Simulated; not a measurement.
**C_O (−1) in a 48-atom cell of ThSO (P4/nmm)**

Aim: the structure, spin and electronic states of C_O in ThSO (P4/nmm) with charge −1. The model is a cell of 48 host atoms with 1 O taken out and 1 C put in.

Calculated with an electronic-structure code; plane-wave PAW DFT, r2SCAN; relaxation and single points of a defect supercell at fixed charge in a uniform background.

**1. Set-up**

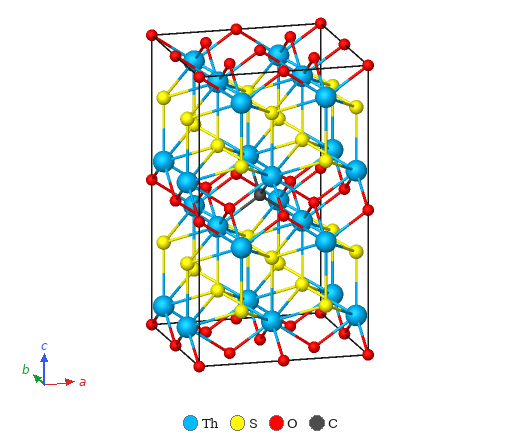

The cell as given, slightly off an axis (thorium blue, sulfur yellow, oxygen red, carbon dark grey). Some periodic images of atoms are drawn too.

The cell holds 48 atoms: 16 Th, 16 S, 15 O and 1 C. Its edges and angles: a = 7.954 Å, b = 7.954 Å, c = 13.544 Å, α = 90.0°, β = 90.0°, γ = 90.0°. It derives from ThSO (space group P4/nmm). Nearest the centre at fractional (0.500, 0.500, 0.500): C47 at 0.00 Å, Th44 at 2.40 Å, Th32 at 2.40 Å, Th13 at 2.40 Å, Th37 at 2.40 Å, O24 at 2.81 Å, O48 at 2.81 Å, O12 at 2.81 Å. The cell carries charge −1.

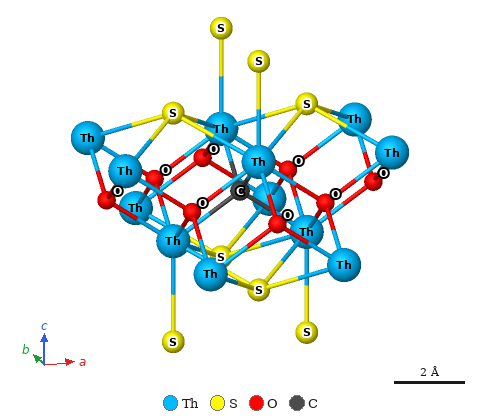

The atoms within 5 Å of the centre.

Structure file:

```xyz
48
Lattice="7.9538 0.0000 0.0000 0.0000 7.9538 0.0000 0.0000 0.0000 13.5444" Properties=species:S:1:pos:R:3 pbc="T T T"
Th    1.9884    0.0000    5.4214
Th    0.0000    1.9884    1.3509
S     0.0000    1.9884    4.3296
S     1.9884    0.0000    2.4426
O     0.0000    0.0000    0.0000
O     1.9884    1.9884    0.0000
Th    1.9884    0.0000   12.1936
Th    0.0000    1.9884    8.1231
S     0.0000    1.9884   11.1019
S     1.9884    0.0000    9.2148
O     0.0000    0.0000    6.7722
O     1.9884    1.9884    6.7722
Th    1.9884    3.9769    5.4214
Th    0.0000    5.9653    1.3509
S     0.0000    5.9653    4.3296
S     1.9884    3.9769    2.4426
O     0.0000    3.9769    0.0000
O     1.9884    5.9653    0.0000
Th    1.9884    3.9769   12.1936
Th    0.0000    5.9653    8.1231
S     0.0000    5.9653   11.1019
S     1.9884    3.9769    9.2148
O     0.0000    3.9769    6.7722
O     1.9884    5.9653    6.7722
Th    5.9653    0.0000    5.4214
Th    3.9769    1.9884    1.3509
S     3.9769    1.9884    4.3296
S     5.9653    0.0000    2.4426
O     3.9769    0.0000    0.0000
O     5.9653    1.9884    0.0000
Th    5.9653    0.0000   12.1936
Th    3.9769    1.9884    8.1231
S     3.9769    1.9884   11.1019
S     5.9653    0.0000    9.2148
O     3.9769    0.0000    6.7722
O     5.9653    1.9884    6.7722
Th    5.9653    3.9769    5.4214
Th    3.9769    5.9653    1.3509
S     3.9769    5.9653    4.3296
S     5.9653    3.9769    2.4426
O     3.9769    3.9769    0.0000
O     5.9653    5.9653    0.0000
Th    5.9653    3.9769   12.1936
Th    3.9769    5.9653    8.1231
S     3.9769    5.9653   11.1019
S     5.9653    3.9769    9.2148
C     3.9769    3.9769    6.7722
O     5.9653    5.9653    6.7722
```

Known beforehand: the electronic dielectric constant, (7.75, 7.75, 7.21), and the static one, (26.59, 26.59, 20.78), from a response run on this crystal (DFPT, PBEsol) at that run's own cell.

The cell's shortest repeat is 8.0 Å.

The total moment is held at 1 μB.

**2. Relaxation, r2SCAN**

Each atom starts 0.05 Å or so off its site in a random direction: a symmetric start keeps its symmetry, and would miss off-centre moves and Jahn–Teller distortions. Forces are taken at the zone centre alone. The cell holds 1 electron more than the neutral one, with a uniform background that keeps it neutral on the whole. The electron count is odd, so at least one spin is unpaired; this run locks the moment at 1 μB.

qm1_M1.relax/input.yaml reads:

```yaml
crystal:
  lattice:
    - [3.97688746, 0.0, 0.0]
    - [0.0, 3.97688746, 0.0]
    - [0.0, 0.0, 6.77222474]
  atoms:
    - { symbol: Th, position: [0.5, 0.0, 0.80053] }
    - { symbol: Th, position: [0.0, 0.5, 0.19947] }
    - { symbol: S, position: [0.0, 0.5, 0.63932213] }
    - { symbol: S, position: [0.5, 0.0, 0.36067787] }
    - { symbol: O, position: [0.0, 0.0, 0.0] }
    - { symbol: O, position: [0.5, 0.5, 0.0] }
  supercell: [2, 2, 2]
  defects: [{ substitution: { at: 46, symbol: C } }]
total_charge: -1
basis:
  ecutwfc: 500
  xc_grid: 2
hamiltonian:
  xc: r2scan
kpoints:
  mp_grid: { grid: [1, 1, 1] }
magnetization:
  spin_polarized: true
  initial_magnetization: 1
  spin_locking: { lock_magnetization: hard }
scf:
  occupations: { method: fixed }
  max_iter: 80
output:
  forces: true
  charged_corrections:
    epsilon: [7.75, 7.75, 7.21]
    static_epsilon: [26.59, 26.59, 20.78]
relax:
  f_tol: 0.02
  max_steps: 80
  random_displacement: { amplitude: 0.05, seed: 7188 }
checkpoint:
  write: "../qm1_M1.relax.run"
  compress: false
  write_wavefunctions: true
  write_every: 100000
```

Run with:

```
> dft run input.yaml --threads 4 --pin off --max-ram 7536MiB --backend cpu --events-out ev --progress --plain --runs-dir out
```

Numbers of over 12 decimals in the logs are rounded to 6 here.

Log:

```text
[... repeated set-up lines and file paths are left out, and long positions are rounded to six places ...]
Warning: This run holds its total moment fixed (magnetization.spin_locking.lock_magnetization: hard) and mixes its density by anderson or broyden (scf.mixing.algorithm, typed or taken by auto). [...]
Engine: dft, aarch64-unknown-linux-gnu
Pseudopotentials: kind: paw
Pseudopotential: Th, paw, valence charge 12, recommended cutoff 500 eV (meta_gga), Th.paw
Pseudopotential: S, paw, valence charge 6, recommended cutoff 500 eV (meta_gga), S.paw
Pseudopotential: O, paw, valence charge 6, recommended cutoff 500 eV (meta_gga), O.paw
Pseudopotential: C, paw, valence charge 4, recommended cutoff 500 eV (meta_gga), C.paw
Functional definition: r2SCAN
  parameter k0 = 0.174
  parameter k1 = 0.065
  parameter a1 = 4.9479
  exchange = r2scan_x(k0 = k0, k1 = k1, a1 = a1)
  correlation = r2scan_c
Crystal: 48 atoms, lattice volume = 856.856 Å³
Basis set: ecut = 500 eV, 21777 PW (Γ), exchange–correlation on 120×120×200 points (8 copies of the dense FFT grid, shifted against one another)
Bands: 240, of which v1, the nominal top of the filled ones, is band 192 counted from 1 (191 counted from 0)
Symmetry: 1 space group operations
k-points: 1
Non-local potential: Th, projectors of the file, l = 0: 3, l = 1: 2, l = 2: 2, l = 3: 3
Non-local potential: S, projectors of the file, l = 0: 2, l = 1: 2, l = 2: 2
Non-local potential: O, projectors of the file, l = 0: 2, l = 1: 2, l = 2: 1
Non-local potential: C, projectors of the file, l = 0: 2, l = 1: 2, l = 2: 1
PAW form: soft (Blöchl's): semilocal exchange-correlation on the pseudo side does not see the compensation charge
PAW frozen core: Th, regenerated for the run's functional (the file was generated under x = pbe(κ = 0.804, μ = 0.219515), c = pbe(β = 0.066725))
PAW frozen core: S, regenerated for the run's functional (the file was generated under x = pbe(κ = 0.804, μ = 0.219515), c = pbe(β = 0.066725))
PAW frozen core: O, regenerated for the run's functional (the file was generated under x = pbe(κ = 0.804, μ = 0.219515), c = pbe(β = 0.066725))
PAW frozen core: C, regenerated for the run's functional (the file was generated under x = pbe(κ = 0.804, μ = 0.219515), c = pbe(β = 0.066725))
PAW one-centre angular grid: Th, 974 points (default); XC on 160 Gauss nodes
PAW one-centre angular grid: S, 302 points (default); XC on 160 Gauss nodes
PAW one-centre angular grid: O, 302 points (default); XC on 160 Gauss nodes
PAW one-centre angular grid: C, 302 points (default); XC on 239 of its mesh's 2573 points in the sphere
Initial density: superposition of atomic densities (chi_scale 0.1, normalization cell, long waves kept (reshape's long-wave potential 0.57 eV rms))
Starting moments: Σ|m| = 1 μB on 48 of 48 sites
Initial wavefunctions: pseudopotential atomic-orbital guess
Functional: x = r2scan, c = r2scan; τ floored in thin density (d = 2e-4 eV/Å³)
SCF iter   1: F=—  HF=-235299.435320 eV  |F-HF|=—  |Δ(HF+E_count)|=         —  Δρ=3.86e-2 (↑3.66e-2 ↓3.86e-2)  dr2=1.26e2  dr2_τ=5.77e-1  dr2_m=7.61e-2  M=1.000 μB ∫|m|=1.073 μB  β_m=1.20  ethr=3.10e-3  ⟨swp⟩=4.0  Hψ=1806  notcnv=0  defer=90
preconditioner: auto → Resta (q_TF=auto, 2.386 Å⁻¹)  ε∞=4.9  [insulator: Δε(μ)=0.021 eV  Ē_g=12.049 eV  n_scr=182 (ndim 8)  ℏωp=23.8 eV  f_vac=0.000  ε∞_Penn≈4.9]
spin=Collinear: Resta preconditioning applied to the charge; magnetization (m = ρ↑ − ρ↓) channel mixes plain (no charge-response kernel on spin).
SCF iter   2: F=—  HF=-235286.030321 eV  |F-HF|=—  |Δ(HF+E_count)|=    1.34e1  Δρ=1.78e-2 (↑1.78e-2 ↓1.70e-2)  dr2=2.90e1  dr2_τ=2.59e-1  dr2_m=1.01e-1  M=1.000 μB ∫|m|=1.221 μB  β_m=1.20  ethr=3.10e-3  ⟨swp⟩=3.0  Hψ=868  notcnv=0  defer=92  κ⁻¹=1.0e0(r=1)
SCF iter   3: F=—  HF=-235283.782884 eV  |F-HF|=—  |Δ(HF+E_count)|=    2.25e0  Δρ=1.16e-2 (↑9.98e-3 ↓1.16e-2)  dr2=6.05e0  dr2_τ=7.58e-2  dr2_m=8.02e-2  M=1.000 μB ∫|m|=1.340 μB  β_m=1.20  ethr=3.10e-3  ⟨swp⟩=3.5  Hψ=719  notcnv=0  defer=90  κ⁻¹=9.4e-2(r=2)
SCF iter   4: F=—  HF=-235284.010347 eV  |F-HF|=—  |Δ(HF+E_count)|=   2.27e-1  Δρ=7.23e-3 (↑7.22e-3 ↓7.23e-3)  dr2=2.35e0  dr2_τ=1.93e-2  dr2_m=1.13e-3  M=1.000 μB ∫|m|=1.218 μB  β_m=1.20  ethr=1.58e-3  ⟨swp⟩=2.5  Hψ=710  notcnv=0  defer=93  κ⁻¹=1.6e-2(r=3)
SCF iter   5: F=—  HF=-235284.165419 eV  |F-HF|=—  |Δ(HF+E_count)|=   1.55e-1  Δρ=3.29e-3 (↑3.29e-3 ↓3.25e-3)  dr2=3.10e-1  dr2_τ=2.97e-3  dr2_m=1.88e-3  M=1.000 μB ∫|m|=1.186 μB  β_m=1.20  ethr=6.15e-4  ⟨swp⟩=2.5  Hψ=708  notcnv=0  defer=92  κ⁻¹=2.2e-3(r=4)
SCF iter   6: F=—  HF=-235284.212565 eV  |F-HF|=—  |Δ(HF+E_count)|=   4.71e-2  Δρ=1.94e-3 (↑1.88e-3 ↓1.94e-3)  dr2=1.05e-1  dr2_τ=7.83e-4  dr2_m=3.99e-4  M=1.000 μB ∫|m|=1.182 μB  β_m=1.20  ethr=8.08e-5  ⟨swp⟩=2.0  Hψ=709  notcnv=0  defer=93  κ⁻¹=6.2e-4(r=5)
SCF iter   7: F=—  HF=-235284.228058 eV  |F-HF|=—  |Δ(HF+E_count)|=   1.55e-2  Δρ=5.00e-4 (↑4.96e-4 ↓5.00e-4)  dr2=5.76e-3  dr2_τ=1.06e-4  dr2_m=2.17e-4  M=1.000 μB ∫|m|=1.178 μB  β_m=1.20  ethr=2.75e-5  ⟨swp⟩=2.0  Hψ=588  notcnv=0  defer=93  κ⁻¹=7.5e-5(r=6)
SCF iter   8: F=—  HF=-235284.229646 eV  |F-HF|=—  |Δ(HF+E_count)|=   1.59e-3  Δρ=3.23e-4 (↑3.00e-4 ↓3.23e-4)  dr2=2.13e-3  dr2_τ=3.17e-5  dr2_m=1.93e-5  M=1.000 μB ∫|m|=1.174 μB  β_m=1.20  ethr=1.50e-6  ⟨swp⟩=2.0  Hψ=585  notcnv=0  defer=93  κ⁻¹=1.2e-5(r=7)
SCF iter   9: F=—  HF=-235284.230675 eV  |F-HF|=—  |Δ(HF+E_count)|=   1.03e-3  Δρ=1.82e-4 (↑1.41e-4 ↓1.82e-4)  dr2=5.35e-4  dr2_τ=6.08e-6  dr2_m=1.41e-5  M=1.000 μB ∫|m|=1.174 μB  β_m=1.20  ethr=5.56e-7  ⟨swp⟩=2.0  Hψ=699  notcnv=0  defer=93  κ⁻¹=2.7e-6(r=8)
SCF iter  10: F=—  HF=-235284.230948 eV  |F-HF|=—  |Δ(HF+E_count)|=   2.73e-4  Δρ=1.12e-4 (↑7.79e-5 ↓1.12e-4)  dr2=2.26e-4  dr2_τ=1.06e-6  dr2_m=3.80e-6  M=1.000 μB ∫|m|=1.175 μB  β_m=1.20  ethr=1.40e-7  ⟨swp⟩=2.5  Hψ=718  notcnv=0  defer=93  κ⁻¹=2.4e-6(r=8)
SCF iter  11: F=—  HF=-235284.231009 eV  |F-HF|=—  |Δ(HF+E_count)|=   6.13e-5  Δρ=7.82e-5 (↑5.14e-5 ↓7.82e-5)  dr2=1.11e-4  dr2_τ=3.53e-7  dr2_m=2.02e-6  M=1.000 μB ∫|m|=1.175 μB  β_m=1.20  ethr=5.90e-8  ⟨swp⟩=3.0  Hψ=719  notcnv=0  defer=93  κ⁻¹=4.9e-6(r=8)
SCF iter  12: F=—  HF=-235284.231031 eV  |F-HF|=—  |Δ(HF+E_count)|=   2.20e-5  Δρ=5.17e-5 (↑3.53e-5 ↓5.17e-5)  dr2=4.75e-5  dr2_τ=2.25e-7  dr2_m=8.45e-7  M=1.000 μB ∫|m|=1.175 μB  β_m=1.20  ethr=2.91e-8  ⟨swp⟩=3.0  Hψ=836  notcnv=0  defer=93  κ⁻¹=2.8e-6(r=8)
[...]
SCF iter   2: F=—  HF=-235284.908090 eV  |F-HF|=—  |Δ(HF+E_count)|=   3.81e-4  Δρ=6.83e-5 (↑6.44e-5 ↓6.83e-5)  dr2=1.71e-4  dr2_τ=1.21e-6  dr2_m=6.46e-7  M=1.000 μB ∫|m|=1.173 μB  β_m=1.20  ethr=1.12e-7  ⟨swp⟩=2.0  Hψ=872  notcnv=0  defer=92  κ⁻¹=1.0e0(r=1)
SCF iter   3: F=—  HF=-235284.908050 eV  |F-HF|=—  |Δ(HF+E_count)|=   4.00e-5  Δρ=4.16e-5 (↑3.69e-5 ↓4.16e-5)  dr2=4.50e-5  dr2_τ=3.29e-7  dr2_m=2.68e-7  M=1.000 μB ∫|m|=1.173 μB  β_m=1.20  ethr=4.47e-8  ⟨swp⟩=2.0  Hψ=646  notcnv=0  defer=89  κ⁻¹=9.0e-2(r=2)
SCF iter   4: F=—  HF=-235284.907430 eV  |F-HF|=—  |Δ(HF+E_count)|=   6.19e-4  Δρ=2.42e-5 (↑2.00e-5 ↓2.42e-5)  dr2=1.21e-5  dr2_τ=6.93e-8  dr2_m=7.29e-8  M=1.000 μB ∫|m|=1.173 μB  β_m=1.20  ethr=1.18e-8  ⟨swp⟩=2.0  Hψ=710  notcnv=0  defer=89  κ⁻¹=3.0e-3(r=3)
SCF iter   5: F=—  HF=-235284.907432 eV  |F-HF|=—  |Δ(HF+E_count)|=   2.12e-6  Δρ=1.18e-5 (↑9.98e-6 ↓1.18e-5)  dr2=2.96e-6  dr2_τ=8.67e-9  dr2_m=1.83e-8  M=1.000 μB ∫|m|=1.173 μB  β_m=1.20  ethr=3.16e-9  ⟨swp⟩=3.0  Hψ=718  notcnv=0  defer=89  κ⁻¹=4.9e-4(r=4)
SCF iter   6: F=—  HF=-235284.907433 eV  |F-HF|=—  |Δ(HF+E_count)|=   6.52e-8  Δρ=5.66e-6 (↑4.97e-6 ↓5.66e-6)  dr2=7.78e-7  dr2_τ=2.72e-9  dr2_m=6.64e-9  M=1.000 μB ∫|m|=1.173 μB  β_m=1.20  ethr=7.74e-10  ⟨swp⟩=2.5  Hψ=713  notcnv=0  defer=89  κ⁻¹=3.2e-4(r=5)
SCF iter   7: F=—  HF=-235284.907432 eV  |F-HF|=—  |Δ(HF+E_count)|=   1.66e-8  Δρ=1.86e-6 (↑1.86e-6 ↓1.84e-6)  dr2=1.00e-7  dr2_τ=8.39e-10  dr2_m=1.33e-9  M=1.000 μB ∫|m|=1.173 μB  β_m=1.20  ethr=2.61e-11  ⟨swp⟩=3.0  Hψ=1782  notcnv=0  κ⁻¹=1.1e-4(r=6)
SCF iter   8: F=-235284.907432 eV  HF=-235284.907432 eV  |F-HF|=4.98e-9  |Δ(HF+E_count)|=   4.60e-9  Δρ=9.85e-7 (↑9.68e-7 ↓9.85e-7)  dr2=2.17e-8  dr2_τ=2.39e-10  dr2_m=2.83e-10  M=1.000 μB ∫|m|=1.173 μB  ethr=2.61e-11  ⟨swp⟩=4.0  Hψ=1288  notcnv=0
SCF 8 converged in 8 iterations: F = -235284.907432 eV  dr2 = 2.17e-8
relax step   8: F+E_penalty+E_count = -235284.90743250 eV  Δ(F+E_penalty+E_count) = -4.268e-4 eV  max|allowed force component| = 1.753e-2 eV/Å  Δτ_max = 0.0035 Å  (8 SCF iters, accepted)
NSCF: frozen V_eff on 1 k-points
the band table was solved once a step of the walk had ended and its energy, with any forces and stress, was formed, with the checks that follow a solve (2770 applications of the Hamiltonian). They found nothing against the state; [...]
iter 1 solved again at ethr=5.67e-12 eV; its pass at ethr=3.10e-3 eV (dr2=2.17e-8 eV) is discarded
SCF iter   1: F=—  HF=-235284.907432 eV  |F-HF|=—  |Δ(HF+E_count)|=         —  Δρ=9.85e-7 (↑9.69e-7 ↓9.85e-7)  dr2=2.17e-8  dr2_τ=2.40e-10  dr2_m=2.82e-10  M=1.000 μB ∫|m|=1.173 μB  β_m=1.20  ethr=5.67e-12  ⟨swp⟩=1.0  Hψ=1332  notcnv=0
SCF iter   2: F=-235284.907432 eV  HF=-235284.907432 eV  |F-HF|=3.49e-9  |Δ(HF+E_count)|=   3.96e-9  Δρ=7.44e-7 (↑7.27e-7 ↓7.44e-7)  dr2=1.17e-8  dr2_τ=1.16e-10  dr2_m=4.97e-11  M=1.000 μB ∫|m|=1.173 μB  ethr=5.66e-12  ⟨swp⟩=3.0  Hψ=880  notcnv=0
SCF 9 converged in 2 iterations: F = -235284.907432 eV  dr2 = 1.17e-8
NSCF: frozen V_eff on 1 k-points
the band table was solved once a step of the walk had ended and its energy, with any forces and stress, was formed, with the checks that follow a solve (1940 applications of the Hamiltonian). They found nothing against the state; [...]
SCF converged after 2 iterations
Stability not checked: this state was not tested for a lower state beside it, because the mixer in use, unlike msr1, does not test its closes by its own steps (another_mixer; see scf.mixing.algorithm and scf.lower_state_search)
Magnetization: 1.0000 μB (192.0000 up, 191.0000 down)
Absolute magnetization: 1.1821 μB (∫|ρ↑−ρ↓|, with the PAW one-centre terms)
Spin contamination: 0.0080 ħ² per cell (⟨S²⟩ above its minimum at these occupations)
Per-site moments (μB) at R_I (Å): [(-0.000375328, 0.982027), (0.000282131, 0.990671), (0.018273, 1.223891), [... 45 left out ...]
Free energy (F): -235284.907432 eV
Harris-Foulkes:  -235284.907432 eV  (|F-HF|=3.49e-9)
Internal energy: -235284.907432 eV  (E = F + TS)
E sigma→0 (E₀):  -235284.907432 eV
Fermi energy:    12.407946 (↑ 12.316271, ↓ 12.407946) eV
--- Per-component energies (eV) ---
  E_band       = 216.700977
  E_kinetic    = 8139.292759
  E_local      = -13728.811791  (includes V_loc(G=0)·N_el)
  E_nonlocal   = 3685.950309
  E_hartree    = 4736.687536
  E_xc         = -8644.662561
  E_vxc        = -6362.132202  (∫ρ·V_xc dr)
  E_paw        = -205450.360355  (= ΣΔE_a)
  E_vpaw       = -1320.269293  (= ΣTr[D̂ρ^β])
  E_aug_tail   = 0.015421  (compensation charges beyond the density's cutoff)
  E_vtau       = 329.280591  (kinetic-family band-sum trace: ∫τ·v_τ [+ j·A + Jᵃ·Aᵃ] dr)
  E_ewald      = -24023.123382
  E_core_change = 0.104632  (= ΣΔE_core)
  E_smearing   = -0.000000  (= −TS)
  E_closure    = -0.000000  (closes the sum)
  E_deformation_potential = -20.358776  (in the stress; not in F)
  Σ components = -235284.907432   (vs F -235284.907432, Δ=0.00e0)
--- Forces (eV/Å), atoms counted from 1 ---
  atom   1  Th     0.00811060     0.00910133     0.00487389
  atom   2  Th    -0.00829983     0.00199643     0.00383476
  [... 9 atoms left out ...]
  atom  12  O     -0.01127888     0.00270964    -0.00536721
  atom  13  Th    -0.00426604    -0.00344479    -0.01757811
  [... 8 atoms left out ...]
  atom  22  S      0.00213660     0.00630638    -0.00042714
  [... 1 atom left out ...]
  atom  24  O     -0.00039666    -0.00501197     0.00304220
  [... 7 atoms left out ...]
  atom  32  Th     0.00529377    -0.01379848    -0.00226850
  [... 3 atoms left out ...]
  atom  36  O      0.00191909     0.00394700    -0.00127893
  atom  37  Th     0.01500842    -0.00595826     0.00069942
  [... 6 atoms left out ...]
  atom  44  Th    -0.00210089     0.00001261    -0.00489363
  [... 2 atoms left out ...]
  atom  47  C      0.00506787     0.00718095     0.00885654
  atom  48  O     -0.00231890    -0.00129014    -0.00026734
  max |Σ_I F_I| component: 3.56e-3 eV/Å
--- Charged-cell corrections in eV (Makov–Payne, q = -1.000 e, ε = [26.590, 26.590, 20.780]) ---
  F (periodic)     = -235284.907432  (uncorrected; the corrections below are reported, never added to it)
  E_corr1          = +0.072513  (monopole, q²α_M/2ε̄L, of the cell on which ε is isotropic)
  F Makov-Payne    = -235284.834919  (F + E_corr1; no measured alignment; for a localised charge, not one spread in a band: unchecked)
  no potential alignment in this run, which stands beside a crystal: run the host's input off dft write-host-input, and read the two finished runs by dft place-levels (neither reads a slab, a wire or a sheet, whose cell leaves a vacuum)
--- Band table (eV) ---
  k-point 0 ↑: bands = ["-27.5671", "-27.5101", "-27.4832", "-27.4807", [... 232 left out ...] "16.0893", "16.0914", "16.1075", "16.1142"]
  k-point 0 ↓: bands = ["-27.5661", "-27.5079", "-27.4827", "-27.4805", [... 232 left out ...] "16.0937", "16.1077", "16.1140", "16.1196"]
--- Relaxed structure (8 steps of the walk, 7 accepted, 0 SCFs on fresh bases) ---
  F+E_penalty+E_count = -235284.90743250 eV   max|allowed force component| = 1.753e-2 eV/Å
  atoms:
    - { symbol: Th, position: [0.250879, -0.000589, 0.399206] }
    - { symbol: Th, position: [-0.000908, 0.249397, 0.099790] }
    [... 9 atoms left out ...]
    - { symbol: O, position: [0.248470, 0.245095, 0.499831] }
    - { symbol: Th, position: [0.261408, 0.499470, 0.403651] }
    [... 8 atoms left out ...]
    - { symbol: S, position: [0.242126, 0.499293, 0.683395] }
    [... 1 atom left out ...]
    - { symbol: O, position: [0.248349, 0.753904, 0.499739] }
    [... 7 atoms left out ...]
    - { symbol: Th, position: [0.498818, 0.247613, 0.600126] }
    [... 3 atoms left out ...]
    - { symbol: O, position: [0.754727, 0.244227, 0.499576] }
    - { symbol: Th, position: [0.751840, 0.499589, 0.399704] }
    [... 6 atoms left out ...]
    - { symbol: Th, position: [0.499008, 0.751695, 0.600158] }
    [... 2 atoms left out ...]
    - { symbol: C, position: [0.501940, 0.499541, 0.501490] }
    - { symbol: O, position: [0.754883, 0.754820, 0.499536] }
```

Wall time 3.7 min (4 threads of Arm Neoverse V1, shared host); peak memory 2.1 GiB.

[end of part 1 of 2]

[Logs are printed without paths, hosts, clocks, repeated set-up lines and the standing remarks that a program may print on its own settings, such as how far it seeks lower states.]

[Hosts, paths, dates, database ids (printed as entryN), source tags and the programs' standing remarks are cut or masked in the printed files.]

[A defect's name tells the site on which it was built; relaxed atoms can leave that site.]

[For some hosts the program warned that the k-mesh of the response run may be too coarse for force constants and the static dielectric constant; such warnings are not shown here.]
